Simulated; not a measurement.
# CH4F2OSSi: one molecule under many settings

How do the results and run time of CH4F2OSSi respond when the settings are drawn wide?

Computed with an electronic-structure code, Gaussian basis. Level: the settings change from run to run.

## (1) The molecule

The structure was relaxed beforehand with PBE0-D4 in a triple-zeta def2 set.

SMILES `CO[Si](F)(F)S`, 10 atoms, charge 0, spin multiplicity 1.

Atoms are counted from 1 here; the program's logs count them from 0.

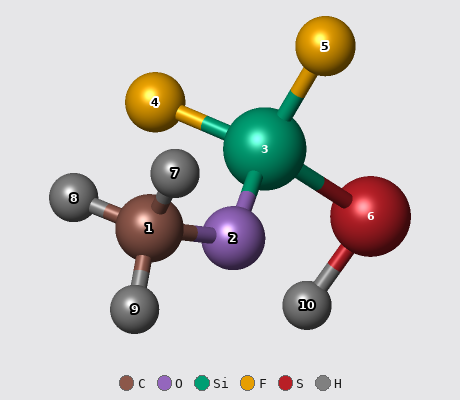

The geometry (carbon brown, oxygen purple, silicon teal, fluorine amber, sulfur red, hydrogen grey); atoms are numbered from 1 in the order of the file.

## (2) HSE06/def2-TZVPD

Options: atoms shaken by 0.03 Å, relativity set to none.

Input file in.yaml:

```yaml
crystal:
  periodic: [false, false, false]
  atoms:
    - {symbol: C, position_ang: [-0.136531, -1.176438, 1.191399]}
    - {symbol: O, position_ang: [0.305549, -0.010097, 0.642862]}
    - {symbol: Si, position_ang: [-0.241605, 0.736415, -0.772843]}
    - {symbol: F, position_ang: [-0.369779, -0.351407, -1.899512]}
    - {symbol: F, position_ang: [-1.675219, 1.358357, -0.602496]}
    - {symbol: S, position_ang: [0.975308, 2.311353, -1.311386]}
    - {symbol: H, position_ang: [-1.161156, -1.038472, 1.599224]}
    - {symbol: H, position_ang: [-0.209831, -1.944208, 0.401401]}
    - {symbol: H, position_ang: [0.548228, -1.532963, 1.831905]}
    - {symbol: H, position_ang: [2.127270, 1.559821, -1.118901]}
basis:
  gaussian: {orbitals: def2-TZVPD}
hamiltonian: {xc: {name: HSE06}, pseudopotentials: {relativity: none}}
output: {forces: true}
```

The run is started by

```
dft run in.yaml --threads 4 --pin off --events-out ev --progress --plain --max-ram 10444MiB
```

Log, cut to the lines that bear on the results:

```text
Functional definition: HSE06
  name "HSE06"
  cite "Heyd, Scuseria & Ernzerhof, J. Chem. Phys. 118, 8207 (2003) doi:10.1063/1.1564060"
  cite "Krukau, Vydrov, Izmaylov & Scuseria, J. Chem. Phys. 125, 224106 (2006) doi:10.1063/1.2404663"
  cite "Heyd & Scuseria, J. Chem. Phys. 120, 7274 (2004) doi:10.1063/1.1668634"
  cite "Ernzerhof & Perdew, J. Chem. Phys. 109, 3313 (1998) doi:10.1063/1.476928"
  cite "Perdew, Burke & Ernzerhof, Phys. Rev. Lett. 77, 3865 (1996) doi:10.1103/PhysRevLett.77.3865"
  parent pbe
[...]
  # The whole range is PBE's own exchange, as in plane waves. The composition of these papers is wPBEh.
[...]
1567 factors; their error is unknown
156 factors; integrals over basis functions are off by at most 1.9e-6 eV
[...]
mean field -27289.30833276 eV, -1002.8635838712 hartree, gradient 1.5e-5 eV, S^2 0.000000; 0 other end points of the search recorded, 0 dependent functions left out
[...]
reference -27289.30840202 eV, -1002.8635864166 hartree; 33, 33 occupied and 249, 249 virtual orbitals, 1567 factors
Total energy: -27289.30840202 eV, -1002.8635864166 hartree
Atom 0 at    -0.136531    -1.176438     1.191399 Å, force    -3.643976    -0.526831    -2.785826 eV/Å
Atom 1 at     0.305549    -0.010097     0.642862 Å, force     0.194410     3.064890    -2.562069 eV/Å
Atom 2 at    -0.241605     0.736415    -0.772843 Å, force     0.701390    -1.131875     2.219050 eV/Å
Atom 3 at    -0.369779    -0.351407    -1.899512 Å, force    -0.052459    -0.397281    -0.227110 eV/Å
Atom 4 at    -1.675219     1.358357    -0.602496 Å, force    -0.384607     0.024115     0.104451 eV/Å
Atom 5 at     0.975308     2.311353    -1.311386 Å, force     1.307615    -0.133599     0.065502 eV/Å
Atom 6 at    -1.161156    -1.038472     1.599224 Å, force     0.636221    -0.313448     0.287899 eV/Å
Atom 7 at    -0.209831    -1.944208     0.401401 Å, force    -0.207690    -0.083116     0.163685 eV/Å
Atom 8 at     0.548228    -1.532963     1.831905 Å, force     2.284378    -1.069247     2.894760 eV/Å
Atom 9 at     2.127270     1.559821    -1.118901 Å, force    -0.835282     0.566393    -0.160343 eV/Å
Dipole moment:     0.242427    -0.213664     0.161165 e Å
```

Run time: 13 s. Hardware: 4 threads of Arm Neoverse N1, shared host; peak memory 1.1 GiB.

Largest force 4.617 eV/Å, dipole 1.73 D.

## (3) revPBE0/aug-cc-pVTZ

Set apart from the defaults: D3(BJ) dispersion.

Input file in.yaml:

```yaml
crystal:
  periodic: [false, false, false]
  atoms:
    - {symbol: C, position_ang: [-0.185097, -1.188406, 1.142119]}
    - {symbol: O, position_ang: [0.269659, 0.045285, 0.611103]}
    - {symbol: Si, position_ang: [-0.235359, 0.741902, -0.747574]}
    - {symbol: F, position_ang: [-0.346863, -0.370053, -1.872939]}
    - {symbol: F, position_ang: [-1.691141, 1.346177, -0.611615]}
    - {symbol: S, position_ang: [1.026929, 2.326451, -1.281911]}
    - {symbol: H, position_ang: [-1.168547, -1.067444, 1.603082]}
    - {symbol: H, position_ang: [-0.242928, -1.957007, 0.366998]}
    - {symbol: H, position_ang: [0.526461, -1.505077, 1.904545]}
    - {symbol: H, position_ang: [2.129987, 1.577074, -1.110908]}
basis:
  gaussian: {orbitals: aug-cc-pVTZ}
hamiltonian: {xc: {name: revPBE0}, dispersion: d3bj}
output: {forces: true}
```

Same command.

Log, cut to the lines that bear on the results:

```text
Functional definition: revPBE0
  name "revPBE0"
  cite "Zhang & Yang, Phys. Rev. Lett. 80, 890 (1998) doi:10.1103/PhysRevLett.80.890"
  cite "Adamo & Barone, J. Chem. Phys. 110, 6158 (1999) doi:10.1063/1.478522"
  cite "Perdew, Burke & Ernzerhof, Phys. Rev. Lett. 77, 3865 (1996) doi:10.1103/PhysRevLett.77.3865"
[...]
1808 factors; their error is unknown
[...]
mean field -27298.25193177 eV, -1003.1922550727 hartree, gradient 4.0e-5 eV, S^2 0.000000; 0 other end points of the search recorded, 0 dependent functions left out
[...]
reference -27298.25199492 eV, -1003.1922573935 hartree; 33, 33 occupied and 343, 343 virtual orbitals, 1808 factors
Total energy: -27298.72067390 eV, -1003.2094810284 hartree
Atom 0 at    -0.185097    -1.188406     1.142119 Å, force    -0.048382    -0.130200     0.046496 eV/Å
Atom 1 at     0.269659     0.045285     0.611103 Å, force     0.184557    -0.030646     0.291363 eV/Å
Atom 2 at    -0.235359     0.741902    -0.747574 Å, force     0.187238     0.104805     0.033367 eV/Å
Atom 3 at    -0.346863    -0.370053    -1.872939 Å, force    -0.027543    -0.313719    -0.349741 eV/Å
Atom 4 at    -1.691141     1.346177    -0.611615 Å, force    -0.441076     0.187224     0.044342 eV/Å
Atom 5 at     1.026929     2.326451    -1.281911 Å, force     0.094842     0.181281    -0.061100 eV/Å
Atom 6 at    -1.168547    -1.067444     1.603082 Å, force     0.005015     0.004197    -0.008844 eV/Å
Atom 7 at    -0.242928    -1.957007     0.366998 Å, force     0.000506     0.008552     0.010511 eV/Å
Atom 8 at     0.526461    -1.505077     1.904545 Å, force    -0.006540     0.007291    -0.010081 eV/Å
Atom 9 at     2.129987     1.577074    -1.110908 Å, force     0.051383    -0.018785     0.003688 eV/Å
Dipole moment:     0.223708    -0.308080     0.261504 e Å
```

Run time: 21 s. Hardware: 4 threads of Arm Neoverse N1, shared host; peak memory 1.8 GiB.

Largest force 0.481 eV/Å, dipole 2.22 D.

## (4) SPW92/aug-pcseg-2

This run has relativity set to none, high accuracy.

in.yaml: that of step 3 with these lines changed.

```diff
@@ -14,4 +14,4 @@
 basis:
-  gaussian: {orbitals: aug-cc-pVTZ}
-hamiltonian: {xc: {name: revPBE0}, dispersion: d3bj}
-output: {forces: true}
+  gaussian: {orbitals: aug-pcseg-2}
+hamiltonian: {xc: {name: SPW92}, pseudopotentials: {relativity: none}}
+accuracy: high
```

Launched as before.

Log:

```text
Functional definition: SPW92
  name "SPW92"
  cite "Dirac, Proc. Camb. Phil. Soc. 26, 376 (1930) doi:10.1017/S0305004100016108"
  cite "Slater, Phys. Rev. 81, 385 (1951) doi:10.1103/PhysRev.81.385"
  cite "Perdew & Wang, Phys. Rev. B 45, 13244 (1992) doi:10.1103/PhysRevB.45.13244"
  exchange = slater_x
  correlation = pw_c
5883 factors; integrals over basis functions are off by at most 3.5e-9 eV
mean field evaluation 1: about -27167.6372 eV, gradient 7.8e1 eV
mean field evaluation 2: about -27135.1472 eV, gradient 1.5e2 eV
mean field evaluation 4: about -27178.5681 eV, gradient 1.1e1 eV
mean field evaluation 8: about -27178.7445 eV, gradient 3.7e-1 eV
mean field evaluation 16: about -27178.7447 eV, gradient 1.2e-4 eV
mean field -27178.74474546 eV, -998.8004469808 hartree, gradient 3.0e-8 eV, S^2 0.000000; 0 other end points of the search recorded, 0 dependent functions left out
reference -27178.74475258 eV, -998.8004472423 hartree; 33, 33 occupied and 343, 343 virtual orbitals, 5883 factors
Total energy: -27178.74475258 eV, -998.8004472423 hartree
```

It took 58 s on 4 threads of Arm Neoverse N1, shared host; peak memory 4.8 GiB.

## (5) CAM-B3LYP/aug-pcseg-2

This run has coordinates scaled by 1.05.

Input file in.yaml:

```yaml
crystal:
  periodic: [false, false, false]
  atoms:
    - {symbol: C, position_ang: [-0.194352, -1.247826, 1.199225]}
    - {symbol: O, position_ang: [0.283142, 0.047549, 0.641659]}
    - {symbol: Si, position_ang: [-0.247127, 0.778997, -0.784953]}
    - {symbol: F, position_ang: [-0.364207, -0.388556, -1.966586]}
    - {symbol: F, position_ang: [-1.775698, 1.413485, -0.642196]}
    - {symbol: S, position_ang: [1.078275, 2.442773, -1.346007]}
    - {symbol: H, position_ang: [-1.226974, -1.120816, 1.683236]}
    - {symbol: H, position_ang: [-0.255075, -2.054857, 0.385348]}
    - {symbol: H, position_ang: [0.552784, -1.580331, 1.999772]}
    - {symbol: H, position_ang: [2.236486, 1.655928, -1.166453]}
basis:
  gaussian: {orbitals: aug-pcseg-2}
hamiltonian: {xc: {name: CAM-B3LYP}}
output: {forces: true}
```

Same command.

Log, cut to the lines that bear on the results:

```text
Functional definition: CAM-B3LYP
  name "CAM-B3LYP"
  cite "Yanai, Tew & Handy, Chem. Phys. Lett. 393, 51 (2004) doi:10.1016/j.cplett.2004.06.011"
  cite "Iikura, Tsuneda, Yanai & Hirao, J. Chem. Phys. 115, 3540 (2001) doi:10.1063/1.1383587"
  cite "Becke, Phys. Rev. A 38, 3098 (1988) doi:10.1103/PhysRevA.38.3098"
  cite "Lee, Yang & Parr, Phys. Rev. B 37, 785 (1988) doi:10.1103/PhysRevB.37.785"
  cite "Vosko, Wilk & Nusair, Can. J. Phys. 58, 1200 (1980) doi:10.1139/p80-159"
[...]
  # Exact exchange under (alpha + beta erf(omega r))/r, Becke's under what is left of 1/r.
[...]
1712 factors; their error is unknown
710 factors; integrals over basis functions are off by at most 3.5e-5 eV
[...]
mean field -27304.17875195 eV, -1003.4100616971 hartree, gradient 1.6e-5 eV, S^2 0.000000; 0 other end points of the search recorded, 0 dependent functions left out
[...]
Atom 0 at    -0.194352    -1.247826     1.199225 Å, force    -0.140353    -0.153536    -0.037395 eV/Å
Atom 1 at     0.283142     0.047549     0.641659 Å, force    -1.286388    -0.443039    -1.377726 eV/Å
Atom 2 at    -0.247127     0.778997    -0.784953 Å, force    -0.646834    -0.819084     0.361350 eV/Å
Atom 3 at    -0.364207    -0.388556    -1.966586 Å, force     0.144854     1.754357     1.759328 eV/Å
Atom 4 at    -1.775698     1.413485    -0.642196 Å, force     2.306920    -0.981940    -0.235415 eV/Å
Atom 5 at     1.078275     2.442773    -1.346007 Å, force     0.262939    -2.104109     0.606238 eV/Å
Atom 6 at    -1.226974    -1.120816     1.683236 Å, force     1.573344    -0.071350    -0.774227 eV/Å
Atom 7 at    -0.255075    -2.054857     0.385348 Å, force     0.128687     1.306865     1.157458 eV/Å
Atom 8 at     0.552784    -1.580331     1.999772 Å, force    -1.053476     0.665107    -1.271079 eV/Å
Atom 9 at     2.236486     1.655928    -1.166453 Å, force    -1.289693     0.846730    -0.188533 eV/Å
Dipole moment:     0.264539    -0.317661     0.292480 e Å
```

Run time: 26 s. Hardware: 4 threads of Arm Neoverse N1, shared host; peak memory 2.2 GiB.

Largest force 2.518 eV/Å, dipole 2.43 D.

## (6) BHLYP/cc-pVDZ

Set apart from the defaults: finite nuclei, D4 dispersion.

Input file in.yaml:

```yaml
crystal:
  periodic: [false, false, false]
  atoms:
    - {symbol: C, position_ang: [-0.185097, -1.188406, 1.142119]}
    - {symbol: O, position_ang: [0.269659, 0.045285, 0.611103]}
    - {symbol: Si, position_ang: [-0.235359, 0.741902, -0.747574]}
    - {symbol: F, position_ang: [-0.346863, -0.370053, -1.872939]}
    - {symbol: F, position_ang: [-1.691141, 1.346177, -0.611615]}
    - {symbol: S, position_ang: [1.026929, 2.326451, -1.281911]}
    - {symbol: H, position_ang: [-1.168547, -1.067444, 1.603082]}
    - {symbol: H, position_ang: [-0.242928, -1.957007, 0.366998]}
    - {symbol: H, position_ang: [0.526461, -1.505077, 1.904545]}
    - {symbol: H, position_ang: [2.129987, 1.577074, -1.110908]}
basis:
  gaussian: {orbitals: cc-pVDZ, nuclear_model: gaussian}
hamiltonian: {xc: {name: BHLYP}, dispersion: d4}
output: {forces: true}
```

Same command.

Log, cut to the lines that bear on the results:

```text
Functional definition: BHLYP
  name "BHLYP"
  cite "Becke, J. Chem. Phys. 98, 1372 (1993) doi:10.1063/1.464304"
  cite "Becke, Phys. Rev. A 38, 3098 (1988) doi:10.1103/PhysRevA.38.3098"
  cite "Lee, Yang & Parr, Phys. Rev. B 37, 785 (1988) doi:10.1103/PhysRevB.37.785"
[...]
1065 factors; integrals over basis functions are off by at most 1.0e-3 eV
[...]
mean field -27297.44446373 eV, -1003.1625811696 hartree, gradient 8.5e-6 eV, S^2 0.000000; 0 other end points of the search recorded, 0 dependent functions left out
[...]
reference -27297.44463370 eV, -1003.1625874159 hartree; 33, 33 occupied and 79, 79 virtual orbitals, 1065 factors
Total energy: -27297.75236994 eV, -1003.1738965143 hartree
Atom 0 at    -0.185097    -1.188406     1.142119 Å, force     0.015612     0.012901     0.005639 eV/Å
Atom 1 at     0.269659     0.045285     0.611103 Å, force     0.271852    -0.462298     0.764685 eV/Å
Atom 2 at    -0.235359     0.741902    -0.747574 Å, force     1.024029     0.779915     0.173627 eV/Å
Atom 3 at    -0.346863    -0.370053    -1.872939 Å, force    -0.106437    -1.029163    -0.996633 eV/Å
Atom 4 at    -1.691141     1.346177    -0.611615 Å, force    -1.381291     0.523622     0.132892 eV/Å
Atom 5 at     1.026929     2.326451    -1.281911 Å, force     0.095373     0.160222    -0.069525 eV/Å
Atom 6 at    -1.168547    -1.067444     1.603082 Å, force    -0.023822     0.014214     0.006410 eV/Å
Atom 7 at    -0.242928    -1.957007     0.366998 Å, force    -0.000922    -0.000969    -0.033255 eV/Å
Atom 8 at     0.526461    -1.505077     1.904545 Å, force     0.015885     0.007611     0.010277 eV/Å
Atom 9 at     2.129987     1.577074    -1.110908 Å, force     0.089722    -0.006057     0.005883 eV/Å
Dipole moment:     0.252092    -0.350664     0.283648 e Å
```

It took 3.1 s on 4 threads of Arm Neoverse N1, shared host.

Largest force 1.483 eV/Å, dipole 2.48 D.

## (7) SVWN5/cc-pVDZ

Options: charge -1, multiplicity 2, atoms shaken by 0.08 Å, the search for lower states set to light.

Input file in.yaml:

```yaml
crystal:
  periodic: [false, false, false]
  atoms:
    - {symbol: C, position_ang: [-0.130203, -1.184769, 1.150492]}
    - {symbol: O, position_ang: [0.202303, -0.012890, 0.615166]}
    - {symbol: Si, position_ang: [-0.187944, 0.611095, -0.875335]}
    - {symbol: F, position_ang: [-0.220609, -0.426119, -2.041258]}
    - {symbol: F, position_ang: [-1.551333, 1.404500, -0.645680]}
    - {symbol: S, position_ang: [1.085293, 2.363705, -1.218543]}
    - {symbol: H, position_ang: [-1.006149, -1.149842, 1.631897]}
    - {symbol: H, position_ang: [-0.293538, -1.892361, 0.364482]}
    - {symbol: H, position_ang: [0.465426, -1.484359, 1.903617]}
    - {symbol: H, position_ang: [2.158687, 1.589234, -1.257068]}
basis:
  gaussian: {orbitals: cc-pVDZ}
total_charge: -1
magnetization: {spin_polarized: true, initial_magnetization: 1}
hamiltonian: {xc: {name: SVWN5}}
scf: {lower_state_search: light}
output: {forces: true}
```

Launched as before.

Log, cut to the lines that bear on the results:

```text
Functional definition: SVWN5
  name "SVWN5"
  cite "Dirac, Proc. Camb. Phil. Soc. 26, 376 (1930) doi:10.1017/S0305004100016108"
  cite "Slater, Phys. Rev. 81, 385 (1951) doi:10.1103/PhysRev.81.385"
  cite "Vosko, Wilk & Nusair, Can. J. Phys. 58, 1200 (1980) doi:10.1139/p80-159"
[...]
1308 factors; their error is unknown
[...]
mean field -27170.17919380 eV, -998.4856687631 hartree, gradient 1.5e-5 eV, S^2 0.750516; 4 other end points of the search recorded, 0 dependent functions left out
[...]
reference -27170.17922674 eV, -998.4856699738 hartree; 34, 33 occupied and 78, 79 virtual orbitals, 1308 factors
Total energy: -27170.17922674 eV, -998.4856699738 hartree
Atom 0 at    -0.130203    -1.184769     1.150492 Å, force     0.162127     0.227990    -3.027958 eV/Å
Atom 1 at     0.202303    -0.012890     0.615166 Å, force     1.371473     2.673592     0.607885 eV/Å
Atom 2 at    -0.187944     0.611095    -0.875335 Å, force     2.399702     1.056448     1.857101 eV/Å
Atom 3 at    -0.220609    -0.426119    -2.041258 Å, force    -0.612993    -3.040195    -3.604139 eV/Å
Atom 4 at    -1.551333     1.404500    -0.645680 Å, force    -2.616278     1.275968     0.297682 eV/Å
Atom 5 at     1.085293     2.363705    -1.218543 Å, force    -0.846020     1.923474     0.053202 eV/Å
Atom 6 at    -1.006149    -1.149842     1.631897 Å, force    -4.910795     0.355771     2.271244 eV/Å
Atom 7 at    -0.293538    -1.892361     0.364482 Å, force     0.053719    -1.892921    -1.363744 eV/Å
Atom 8 at     0.465426    -1.484359     1.903617 Å, force     3.580305    -1.541076     2.961456 eV/Å
Atom 9 at     2.158687     1.589234    -1.257068 Å, force     1.418760    -1.039052    -0.052728 eV/Å
Dipole moment:    -0.173295    -0.233360     0.199472 e Å
```

It took 2.7 s on 4 threads of Arm Neoverse N1, shared host.

Largest force 5.422 eV/Å, ⟨S²⟩ 0.751.

## (8) revPBE/def2-SVP

Options: coordinates scaled by 1.12, the search for lower states set to full.

Input file in.yaml:

```yaml
crystal:
  periodic: [false, false, false]
  atoms:
    - {symbol: C, position_ang: [-0.207309, -1.331014, 1.279174]}
    - {symbol: O, position_ang: [0.302018, 0.050719, 0.684436]}
    - {symbol: Si, position_ang: [-0.263603, 0.830930, -0.837283]}
    - {symbol: F, position_ang: [-0.388487, -0.414460, -2.097692]}
    - {symbol: F, position_ang: [-1.894078, 1.507718, -0.685009]}
    - {symbol: S, position_ang: [1.150160, 2.605625, -1.435741]}
    - {symbol: H, position_ang: [-1.308772, -1.195537, 1.795451]}
    - {symbol: H, position_ang: [-0.272080, -2.191847, 0.411038]}
    - {symbol: H, position_ang: [0.589636, -1.685686, 2.133091]}
    - {symbol: H, position_ang: [2.385586, 1.766323, -1.244217]}
basis:
  gaussian: {orbitals: def2-SVP}
hamiltonian: {xc: {name: revPBE}}
scf: {lower_state_search: full}
output: {forces: true}
```

Same command.

Log, cut to the lines that bear on the results:

```text
Functional definition: revPBE
  name "revPBE"
  cite "Zhang & Yang, Phys. Rev. Lett. 80, 890 (1998) doi:10.1103/PhysRevLett.80.890"
  cite "Perdew, Burke & Ernzerhof, Phys. Rev. Lett. 77, 3865 (1996) doi:10.1103/PhysRevLett.77.3865"
[...]
1230 factors; their error is unknown
[...]
mean field -27279.68923361 eV, -1002.5100884977 hartree, gradient 5.0e-5 eV, S^2 0.000000; 0 other end points of the search recorded, 0 dependent functions left out
[...]
reference -27279.68927536 eV, -1002.5100900321 hartree; 33, 33 occupied and 79, 79 virtual orbitals, 1230 factors
Total energy: -27279.68927536 eV, -1002.5100900321 hartree
Atom 0 at    -0.207309    -1.331014     1.279174 Å, force    -0.236925    -0.074183    -0.282512 eV/Å
Atom 1 at     0.302018     0.050719     0.684436 Å, force    -1.528110    -1.027845    -1.191149 eV/Å
Atom 2 at    -0.263603     0.830930    -0.837283 Å, force    -1.035731    -1.095076     0.241517 eV/Å
Atom 3 at    -0.388487    -0.414460    -2.097692 Å, force     0.207556     2.269902     2.252800 eV/Å
Atom 4 at    -1.894078     1.507718    -0.685009 Å, force     3.022089    -1.241981    -0.308078 eV/Å
Atom 5 at     1.150160     2.605625    -1.435741 Å, force     0.609439    -3.036890     0.920514 eV/Å
Atom 6 at    -1.308772    -1.195537     1.795451 Å, force     2.446478    -0.151694    -1.197630 eV/Å
Atom 7 at    -0.272080    -2.191847     0.411038 Å, force     0.176322     2.013275     1.837754 eV/Å
Atom 8 at     0.589636    -1.685686     2.133091 Å, force    -1.639220     1.057292    -1.990637 eV/Å
Atom 9 at     2.385586     1.766323    -1.244217 Å, force    -2.021896     1.287200    -0.282579 eV/Å
Dipole moment:     0.296310    -0.356036     0.312016 e Å
```

Wall time 1.9 s (4 threads of Arm Neoverse N1, shared host).

Largest force 3.282 eV/Å, dipole 2.68 D.

[end of part 1 of 2]
